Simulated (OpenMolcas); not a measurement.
## Br⁶⁺: multiconfigurational calculation

- system: Br⁶⁺.
- method: state-averaged SS-CASPT2, IPEA shift 0.25, imaginary shift 0.1 hartree, closed shells 3d correlated, active space 1 electron in the shells 4s 4p, basis ANO-R2, X2C scalar Hamiltonian, spin-orbit coupling by RASSI with atomic mean-field integrals (OpenMolcas)

**Input file**
```
&GATEWAY
Coord
1

Br 0.0 0.0 0.0
Basis=ANO-R2
Group=XYZ
NoMove
AngMom=0.0 0.0 0.0
AMFI
&SEWARD
&RASSCF
FileOrb=start.orb
Symmetry=1
Spin=2
nActEl=1 0 0
Inactive=8 6
Ras2=1 3
CIRoot=1 1 1
SDav=1
CIMx=300
Iter=120 100
PrWF=0.3
OrbListing=Nothing
MaxOrb=0
Atom
>>> COPY $Project.JobIph JOB001
&RASSCF
FileOrb=start.orb
Symmetry=2
Spin=2
nActEl=1 0 0
Inactive=8 6
Ras2=1 3
CIRoot=3 3 1
SDav=3
CIMx=300
Iter=120 100
PrWF=0.3
OrbListing=Nothing
MaxOrb=0
Atom
>>> COPY $Project.JobIph JOB002
&RASSI
NrOfJobIphs=2 1 3
1
1 2 3
IphNames
JOB001
JOB002
EJob
SpinOrbit
DIPRint=1.0
SOCoupling=1000.0
Subsets=2
MEES
Property=10
'ANGMOM' 1 'ANGMOM' 2 'ANGMOM' 3 'MLTPL  1' 1 'MLTPL  1' 2 'MLTPL  1' 3
'AMFI' 1 'AMFI' 2 'AMFI' 3 'MLTPL  2' 6
SOProperty=3
'ANGMOM' 1 'ANGMOM' 2 'ANGMOM' 3
>>> COPY JOB001 $Project.JobIph
&CASPT2
Multistate=1 1
Frozen=3 6
IPEA=0.25
Imaginary=0.1
MaxIter=60
WThr=0.0 0.3 0.05
PrWF=0.5
NoMix
>>> COPY JOB002 $Project.JobIph
&CASPT2
Multistate=3 1 2 3
Frozen=3 6
IPEA=0.25
Imaginary=0.1
MaxIter=60
WThr=0.0 0.3 0.05
PrWF=0.5
NoMix
```

The file start.orb holds starting orbitals from an earlier step. A driver script formed the levels outside the program, from RASSI's spin-orbit matrix and the CASPT2 energies (for multi-state variants, the effective Hamiltonian), averaged over the components of each term or state. The log and the time are those of the CASPT2 step.

**The program's output (extracts)**
```
--- CASPT2 ---
Orbital specifications:
      -----------------------

      Symmetry species                           1   2
                                                ag  au
      Frozen orbitals                            3   6
      Inactive orbitals                          5   0
      Active orbitals                            1   3
      Secondary orbitals                        26  20
      Deleted orbitals                           0   0
      Number of basis functions                 35  29
Type of calculation                        SS-CASPT2
      Fock operator                              state-specific
      IPEA shift                                 0.25
      Real shift                                 0.00
      Imaginary shift                            0.10
      The input orbitals will be transformed to quasi-canonical
Reference energy:       -2595.1001641788
      E2 (Non-variational):      -0.3721055296
      Shift correction:          -0.0000118976
      E2 (Variational):          -0.3721174272
      Total energy:           -2595.4722816061
      Residual norm:              0.0000001482
      Reference weight:           0.98133
      Contributions to the CASPT2 correlation energy
      Active & Virtual Only:         -0.0000000000
      One Inactive Excited:          -0.0305668952
      Two Inactive Excited:          -0.3415386344
::    CASPT2 Root  1     Total energy:  -2595.47228161
--- CASPT2 ---
Orbital specifications:
      -----------------------

      Symmetry species                           1   2
                                                ag  au
      Frozen orbitals                            3   6
      Inactive orbitals                          5   0
      Active orbitals                            1   3
      Secondary orbitals                        26  20
      Deleted orbitals                           0   0
      Number of basis functions                 35  29
Type of calculation                        MS-CASPT2
      Fock operator                              state-specific
      IPEA shift                                 0.25
      Real shift                                 0.00
      Imaginary shift                            0.10
      The input orbitals will be transformed to quasi-canonical
Reference energy:       -2594.4999432336
      E2 (Non-variational):      -0.3665982238
      Shift correction:          -0.0000119871
      E2 (Variational):          -0.3666102110
      Total energy:           -2594.8665534446
      Residual norm:              0.0000009047
      Reference weight:           0.98165
      Contributions to the CASPT2 correlation energy
      Active & Virtual Only:          0.0000000000
      One Inactive Excited:          -0.0259697794
      Two Inactive Excited:          -0.3406284445
Reference energy:       -2594.4999432336
      E2 (Non-variational):      -0.3665982238
      Shift correction:          -0.0000119871
      E2 (Variational):          -0.3666102110
      Total energy:           -2594.8665534446
      Residual norm:              0.0000009047
      Reference weight:           0.98165
      Contributions to the CASPT2 correlation energy
      Active & Virtual Only:          0.0000000000
      One Inactive Excited:          -0.0259697794
      Two Inactive Excited:          -0.3406284445
::    CASPT2 Root  1     Total energy:  -2594.86655344
::    CASPT2 Root  2     Total energy:  -2594.86655344
::    CASPT2 Root  3     Total energy:  -2594.86655344
::    MS-CASPT2 Root  1     Total energy:  -2594.86655344
::    MS-CASPT2 Root  2     Total energy:  -2594.86655344
::    MS-CASPT2 Root  3     Total energy:  -2594.86655344
```

**Spin-orbit levels, grouped by J and assigned**

```
Configuration   Level  E (cm⁻¹)  LS purity (%)  Landé g
           4s   ²S₁/₂         0            100    2.002
           4p  ²P°₁/₂   128,300            100    0.666
           4p  ²P°₃/₂   135,300            100    1.334
```

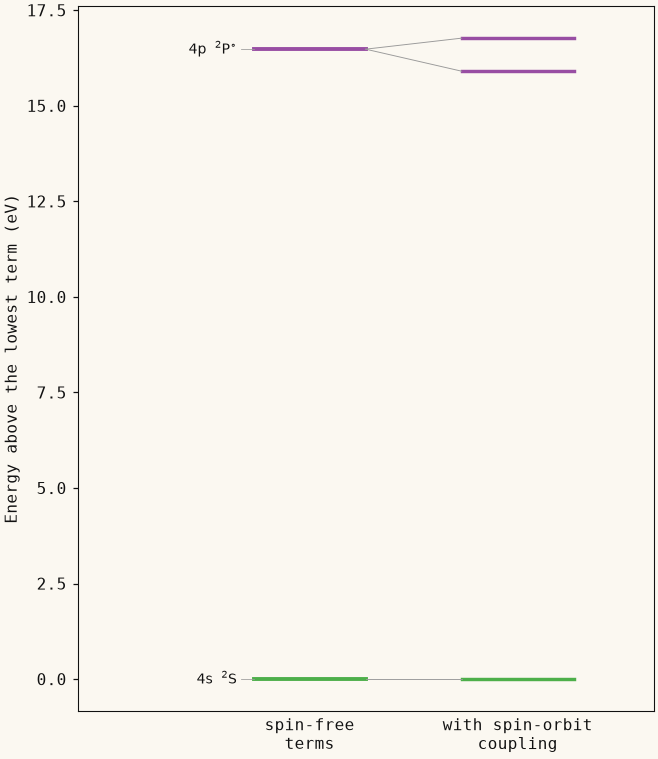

*Terms of Br⁶⁺ without and with spin-orbit coupling; the J values are left off.*

4s ²S (at 0) gives the one level J = 1/2; 4p ²P° (at 16.5 eV) splits over 0.865 eV into J = 1/2, 3/2 from the bottom up (normal). The ground level lies 0 below the lowest term.

**Summary**

| quantity | value |
| --- | --- |
| outcome | converged |
| lowest level | 4s ²S₁/₂ |
| first excited level | 4p ²P°₁/₂, 128,291 cm⁻¹ |
| energy of the lowest spin-free term | −2595.47228 hartree |
| energy of the lowest spin-orbit level | −2595.47228 hartree |
| CASPT2 correlation energy | −0.3721 hartree |
| largest spread among components of a term | 0.0 cm⁻¹ |
| lowest reference weight | 0.981 |
| hardware | 1 CPU thread, shared host |
| wall time | 0.73 s |

**Remarks**

The run is of multi-state type; this report uses its single-state energies.
